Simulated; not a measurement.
**Bare MgSe nanocube (64 atoms): a short ab initio trajectory**

Aim: follow bare MgSe nanocube (64 atoms) for a short time with forces from DFT, then look at structure and electrons in the last frame.

Main program and level: unnamed code; Kohn-Sham DFT, PBE, PAW (set soft_2, large core), plane waves.

The database entry behind the starting cell differs from later determinations by our own check (0.1 to 0.3 % short, probably kX units), so it need not match the best structure at ambient conditions.

## 1. Set-up

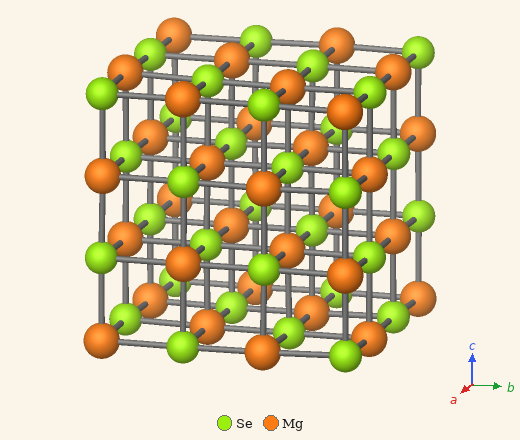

Start, viewed slightly off an axis; selenium green, magnesium orange.

The cell holds 64 atoms: 32 Se and 32 Mg. Its edges and angles: a = 20.177 Å, b = 20.177 Å, c = 20.177 Å, α = 90.0°, β = 90.0°, γ = 90.0°. It derives from MgSe (rock-salt). Block of 4 x 4 x 4 atoms cut along {100} from rock-salt MgSe (a = 5.451 Å), 12 Å of vacuum; not relaxed, displaced by a Gaussian of 0.02 Å. Vacuum lies along a, b and c.

## 2. Dynamics started at 300 K

A Nosé–Hoover thermostat steers the temperature while disturbing the dynamics little. The time step is 2.0 fs.

Contents of input.yaml:

```yaml
crystal:
  lattice:
    - [20.1765, 0.0, 0.0]
    - [0.0, 20.1765, 0.0]
    - [0.0, 0.0, 20.1765]
  atoms:
    - { symbol: Se, position: [0.29715, 0.29847, 0.29788] }
    - { symbol: Se, position: [0.29693, 0.29935, 0.56831] }
    - { symbol: Mg, position: [0.29776, 0.29786, 0.43238] }
    - { symbol: Mg, position: [0.29801, 0.29642, 0.70105] }
    [... 54 atom lines left out ...]
    - { symbol: Mg, position: [0.70107, 0.43229, 0.70338] }
    - { symbol: Se, position: [0.70281, 0.56787, 0.70367] }
    - { symbol: Se, position: [0.70195, 0.70324, 0.30039] }
    - { symbol: Mg, position: [0.70264, 0.70301, 0.43281] }
    - { symbol: Se, position: [0.70182, 0.70291, 0.5694] }
    - { symbol: Mg, position: [0.70226, 0.70235, 0.70204] }
kpoints:
  mp_grid: { grid: [1, 1, 1] }
hamiltonian:
  xc: pbe
  pseudopotentials: { kind: paw, core: large }
scf:
  occupations: { method: fermi_dirac, width: 0.025 }
output:
  forces: true
md:
  timestep: 2.0
  n_steps: 65
  ensemble: nvt_nose_hoover
  temperature: 300
  initial_velocities: maxwell_boltzmann
  seed: 5248
```

Launch:

```bash
$ dft run input.yaml --threads 8 --pin off --max-ram 15872MiB --backend cpu --events-out ev --progress --plain --runs-dir out
```

Run time: 17 min. Hardware: 8 threads of Arm Neoverse V2, shared host; peak memory 7.6 GiB; 2.2 h of CPU time.

The program notes that potentials were chosen by core size and it switched symmetry off.

The trajectory, sampled:

| time (fs) | T (K) | potential (meV/atom) | conserved (meV/atom) |
| --- | --- | --- | --- |
| 0.0 | 300 | 0.0 | 0.00 |
| 8.0 | 310 | -1.2 | 0.00 |
| 18.0 | 421 | -15.5 | -0.02 |
| 26.0 | 559 | -33.5 | -0.04 |
| 34.0 | 690 | -51.6 | -0.06 |
| 44.0 | 773 | -66.6 | -0.08 |
| 52.0 | 764 | -70.8 | -0.07 |
| 60.0 | 712 | -70.0 | -0.08 |
| 70.0 | 615 | -63.7 | -0.07 |
| 78.0 | 539 | -57.3 | -0.05 |
| 86.0 | 500 | -54.9 | -0.05 |
| 96.0 | 500 | -58.0 | -0.08 |
| 104.0 | 481 | -58.0 | -0.10 |
| 112.0 | 411 | -51.4 | -0.09 |
| 122.0 | 299 | -39.4 | -0.05 |
| 130.0 | 259 | -35.5 | -0.04 |

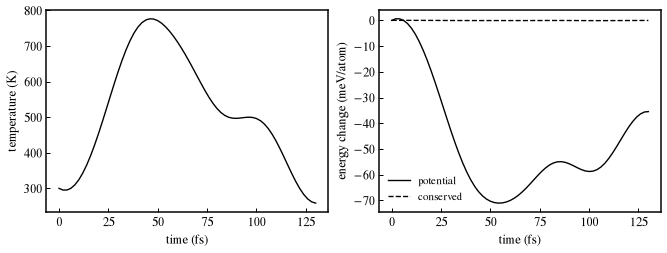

Temperature and energies against time.

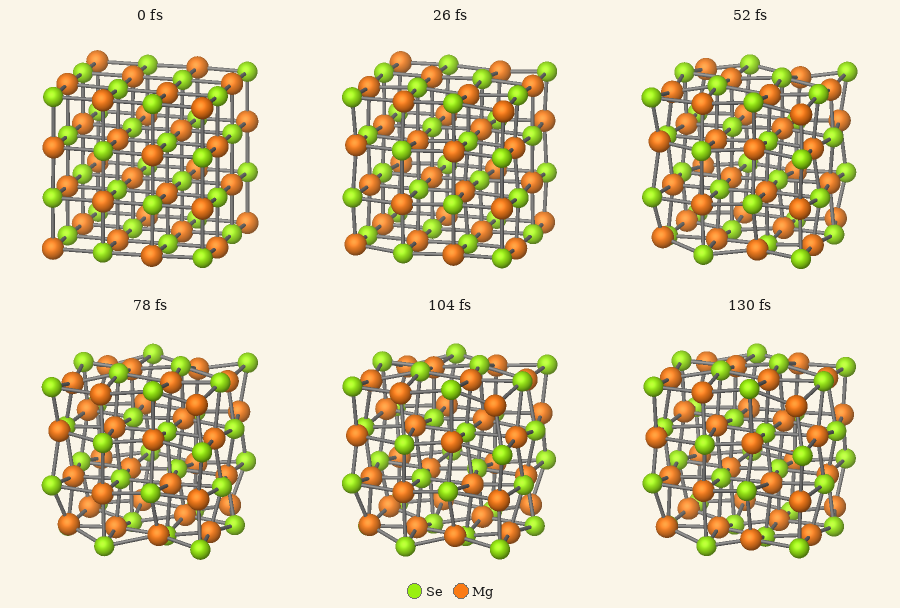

6 frames of the run.

Mean square displacement from the first frame to the last: Se 0.13 Å², Mg 0.16 Å².

Table of mean square displacement by time lag:

```
time lag (fs)  Mg (Å²)  Se (Å²)
          2.0   2.6e-4   5.2e-5
          4.0  0.00103   2.1e-4
         10.0  0.00653  0.00132
         12.0  0.00941  0.00191
         18.0   0.0211  0.00434
         20.0   0.0260  0.00537
         22.0   0.0313  0.00652
         28.0   0.0494   0.0106
         30.0   0.0561   0.0122
         36.0   0.0775   0.0175
         38.0   0.0849   0.0195
         44.0    0.107   0.0260
         46.0    0.115   0.0283
         50.0    0.129   0.0331
         54.0    0.142   0.0383
         58.0    0.155   0.0437
         62.0    0.166   0.0492
         66.0    0.176   0.0549
```

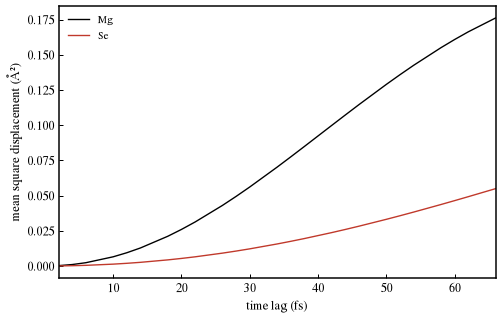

Mean square displacement, plotted against time lag.

Over the second half of 130 fs the temperature averages 461 K, falling from about 587 to 299 K (means over the first and last quarter of that half). The conserved energy stays within 0.10 meV/atom. From first frame to last Mg has the largest mean square displacement, 0.16 Å² at the end; the farthest move is 0.99 Å. The mean temperature of 461 K lies well off the 300 K of the input, so the thermostat hasn't yet brought the run to equilibrium. The run spans 0.13 ps, too short for its means to be equilibrium values.

## 3. Local order late in the run

The g(r) is a mean over the second half; what follows it is taken at the last frame.

Mean of 18 frames; normalised to the volume that the atoms fill. Pair distribution functions g(r), in bins of 0.2 Å:

```csv
r (Å),total,Mg-Mg,Mg-Se,Se-Se
2.30,0.06,0.00,0.11,0.00
2.50,1.27,0.00,2.54,0.00
2.70,2.29,0.16,4.50,0.00
2.90,1.06,0.67,1.79,0.00
3.10,0.38,1.17,0.17,0.00
3.30,0.35,1.12,0.00,0.27
3.50,0.36,0.94,0.00,0.48
3.70,0.69,1.72,0.03,0.99
3.90,0.90,1.47,0.07,2.00
4.10,0.52,0.53,0.02,1.52
4.30,0.26,0.12,0.12,0.67
4.50,0.38,0.00,0.57,0.37
4.70,0.51,0.01,1.01,0.02
4.90,0.27,0.22,0.41,0.01
5.10,0.25,0.51,0.13,0.21
5.30,0.42,0.67,0.24,0.52
5.50,0.38,0.24,0.35,0.57
5.70,0.49,0.20,0.79,0.19
5.90,0.32,0.13,0.59,0.00
6.10,0.34,0.28,0.54,0.00
6.30,0.58,0.59,0.86,0.01
6.50,0.41,0.67,0.28,0.43
6.70,0.35,0.46,0.01,0.91
6.90,0.23,0.20,0.02,0.66
7.10,0.10,0.10,0.06,0.17
7.30,0.09,0.22,0.03,0.08
7.50,0.24,0.51,0.11,0.22
7.70,0.21,0.23,0.16,0.28
```

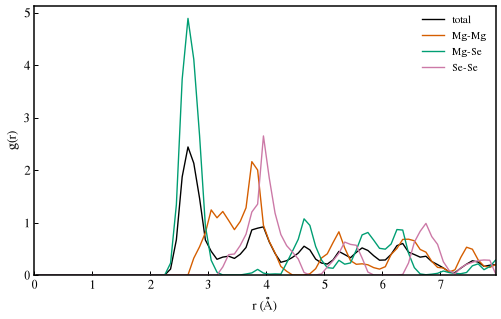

Pair distribution functions.

Bonds by pair of elements; cutoffs follow the first minimum of g(r), held within bounds set by covalent radii, and pairs that aren't listed don't count as bonded:

```
pair A-B  cutoff (Å)  bonds  mean length (Å)  spread (Å)  shortest (Å)  B about A  A about B
   Mg-Se        3.43    144             2.72       0.157          2.42        4.5        4.5
```

How many atoms have how many bonded neighbours:

```
element  mean  3   4   5  6
     Mg   4.5  4  12  12  4
     Se   4.5  4  12  12  4
```

Bond angles (no mean is given where the spread exceeds 20°):

| angle | count | mean (°) | spread (°) |
| --- | --- | --- | --- |
| Se-Mg-Se | 264 | - | - |
| Mg-Se-Mg | 264 | - | - |

Bond length by coordination (bonds to H left out):

```csv
element,coordination,atoms,mean bond length (Å)
Mg,3,4,2.65
Mg,4,12,2.67
Mg,5,12,2.73
Mg,6,4,2.83
Se,3,4,2.61
Se,4,12,2.74
Se,5,12,2.72
Se,6,4,2.74
```

First main peaks of g(r), for some of the pairs, lie near 2.67 Å (Mg-Se) and 3.98 Å (Se-Se). By these cutoffs 38 % of Mg atoms have 4 and as many 5 and 38 % of Se atoms have 4 and as many 5 bonded neighbours. Bonds at Se atoms with 3 neighbours average 2.61 Å, against 2.74 Å at those with 6.

## 4. Single point at the last frame

The last frame is solved once more, with the analyses that the dynamics left out.

Contents of input.yaml:

```yaml
crystal:
  lattice:
    - [20.1765, 0.0, 0.0]
    - [0.0, 20.1765, 0.0]
    - [0.0, 0.0, 20.1765]
  atoms:
    - { symbol: Se, position: [0.30066, 0.30154, 0.29885] }
    - { symbol: Se, position: [0.28973, 0.28988, 0.5494] }
    - { symbol: Mg, position: [0.30973, 0.30679, 0.42809] }
    - { symbol: Mg, position: [0.30964, 0.32544, 0.67629] }
    [... 54 atom lines left out ...]
    - { symbol: Mg, position: [0.69035, 0.42803, 0.69461] }
    - { symbol: Se, position: [0.70416, 0.55928, 0.71666] }
    - { symbol: Se, position: [0.70783, 0.69563, 0.30049] }
    - { symbol: Mg, position: [0.69725, 0.6952, 0.42373] }
    - { symbol: Se, position: [0.70961, 0.70546, 0.54943] }
    - { symbol: Mg, position: [0.67288, 0.67742, 0.6716] }
kpoints:
  mp_grid: { grid: [1, 1, 1] }
hamiltonian:
  xc: pbe
  pseudopotentials: { kind: paw, core: large }
scf:
  occupations: { method: fermi_dirac, width: 0.025 }
output:
  forces: true
  populations: true
  dos:
    method: { smearing: { sigma: 0.1 } }
    de: 0.1
    projected: { site_lists: { Mg: [Mg], Se: [Se] } }
  eigenvalues: true
  write_density: true
  write_potential: true
  volumetric_format: npy
  elf: true
```

Elapsed: 53 s, on 8 threads; peak memory 7.2 GiB; 6.6 min of CPU time.

The program notes that the exchange-correlation potential is rough where the density is thin.

Read from the output:

| Item | Value |
| --- | --- |
| free energy | -144123.0127 eV |
| free energy per atom | -2251.9221 eV/atom |
| SCF cycles | 11 |
| r.m.s. force component | 0.6627 eV/Å |
| longest force | 1.944 eV/Å |
| Fermi energy | -2.48 eV |
| gap (highest filled to lowest empty level) | 1.949 eV |
| spilling of the projection | 0.01123 |

Neighbours are counted within 3.43 Å (Mg-Se), the cutoffs taken from the dynamics.

Length of the force by element and coordination:

```
element  coordination  atoms  mean length of the force (eV/Å)  spread  least   most
     Mg           all     32                            0.667   0.355  0.131   1.78
     Mg             3      4                            0.560   0.203  0.232   0.75
     Mg             4     12                            0.742   0.388  0.413   1.78
     Mg             5     12                            0.771   0.294  0.459   1.44
     Mg             6      4                            0.236  0.0929  0.131  0.385
     Se           all     32                             1.37   0.441  0.274   1.94
     Se             3      4                            0.483   0.155  0.274  0.696
     Se             4     12                             1.49   0.314   1.03   1.86
     Se             5     12                             1.57   0.307  0.945   1.94
     Se             6      4                             1.30  0.0731   1.19   1.37
```

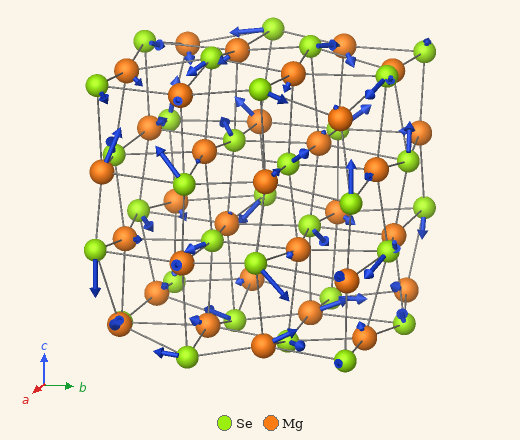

Forces as arrows; the longest in the cell is 1.94 eV/Å.

Löwdin charges by element and coordination (they lack the spilled electrons, 0.090 e an atom on average):

```csv
element,coordination,atoms,mean charge (e),spread,least,most
Mg,all,32,1.40,0.014,1.37,1.43
Mg,3,4,1.41,0.0105,1.40,1.43
Mg,4,12,1.41,0.0089,1.39,1.42
Mg,5,12,1.41,0.0088,1.39,1.42
Mg,6,4,1.37,0.0046,1.37,1.38
Se,all,32,-1.22,0.0499,-1.29,-1.11
Se,3,4,-1.13,0.0158,-1.15,-1.11
Se,4,12,-1.20,0.0168,-1.23,-1.17
Se,5,12,-1.26,0.0158,-1.28,-1.22
Se,6,4,-1.28,0.0049,-1.29,-1.28
```

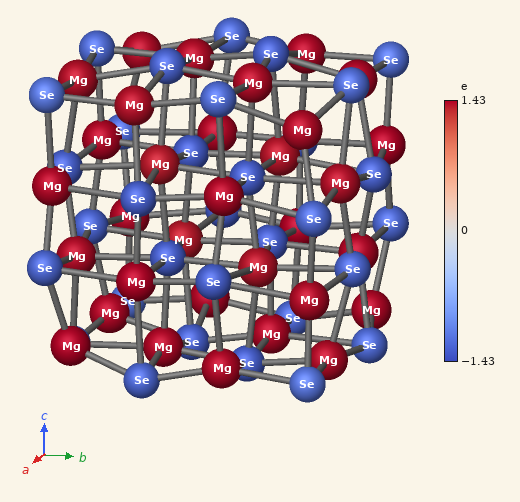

Atoms coloured by Löwdin charge.

States in the cell by windows of 1 eV, zero at the Fermi level; the larger projections on atomic orbitals stand beside the total:

```
from (eV)  to (eV)  total  Se p  Mg s  Se s
      -18      -14    0.0   0.0   0.0   0.0
      -14      -13    3.5   0.0   0.9   2.5
      -13      -12   47.8   0.4   4.1  43.1
      -12      -11   12.7   0.1   0.5  12.1
      -11       -6    0.0   0.0   0.0   0.0
       -6       -5    2.6   1.8   0.6   0.1
       -5       -4   40.0  30.6   7.3   1.4
       -4       -3   29.6  25.3   2.9   0.6
       -3       -2   52.9  48.2   2.1   0.5
       -2       -1   62.6  59.9   0.7   0.2
       -1        0    4.3   4.2   0.0   0.0
        0        1    1.2   0.2   0.8   0.1
        1        2    8.2   1.2   5.3   0.6
        2        3   43.2   6.6  17.2   1.3
        3        4   36.5   3.6   8.7   0.6
```

The stored curve holds about 256 of the 512 electrons; the rest, give or take the few that broadening carries across the Fermi level, lie in deeper levels below its range.

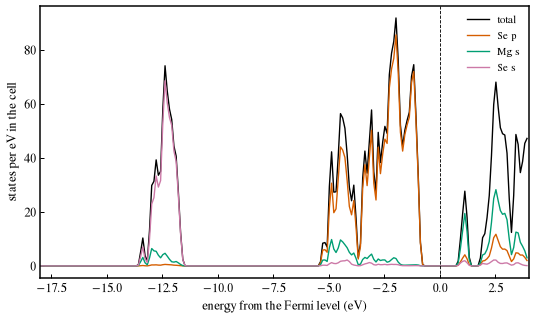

Total and projected density of states, with the broadening of the input.

The levels nearest the highest filled one (over half full), pooled over k-points and spins:

```csv
level less the highest filled one (eV),occupation
-0.171,2
-0.146,2
-0.140,2
-0.0383,2
-0.0261,2
0,2
1.95,0
2.07,0
2.13,0
2.17,0
2.93,0
3.09,0
```

Mean Löwdin charges: Mg +1.40, Se -1.22 e (they miss 1.1 % of the electrons, so they add up to more than the cell's charge). The largest share in the top eV of filled states is Se p (99 % of the projected weight), and in the lowest eV of empty states Mg s (74 % of the projected weight).

## 5. Results

```yaml
mean_temperature_second_half: 461.1 K
temperature_swing_second_half: 108.3 K
slope_of_the_conserved_energy_against_time_by_least_squares: -0.4673 meV/atom/ps
free_energy_per_atom: -2251.9221 eV/atom
r_m_s_force_component: 0.6627 eV/Å
spacing_of_highest_filled_and_lowest_empty_level: 1.949 eV
wall_time_of_the_2_dft_runs: 18 min
```

In words: Over the second half of 130 fs the temperature averages 461 K, falling from about 587 to 299 K (means over the first and last quarter of that half). The conserved energy stays within 0.10 meV/atom. The mean temperature of 461 K lies well off the 300 K of the input, so the thermostat hasn't yet brought the run to equilibrium. The run spans 0.13 ps, too short for its means to be equilibrium values. By these cutoffs 38 % of Mg atoms have 4 and as many 5 and 38 % of Se atoms have 4 and as many 5 bonded neighbours. Between filled and empty levels lie 1.95 eV (at Γ alone); a semilocal functional tends to put such gaps too low.

[Logs are printed without paths, hosts, clocks, repeated set-up lines and the standing remarks that a program may print on its own settings, such as how far it seeks lower states.]

[Hosts, paths, dates, database ids (printed as entryN), source tags and the programs' standing remarks are cut or masked in the printed files.]
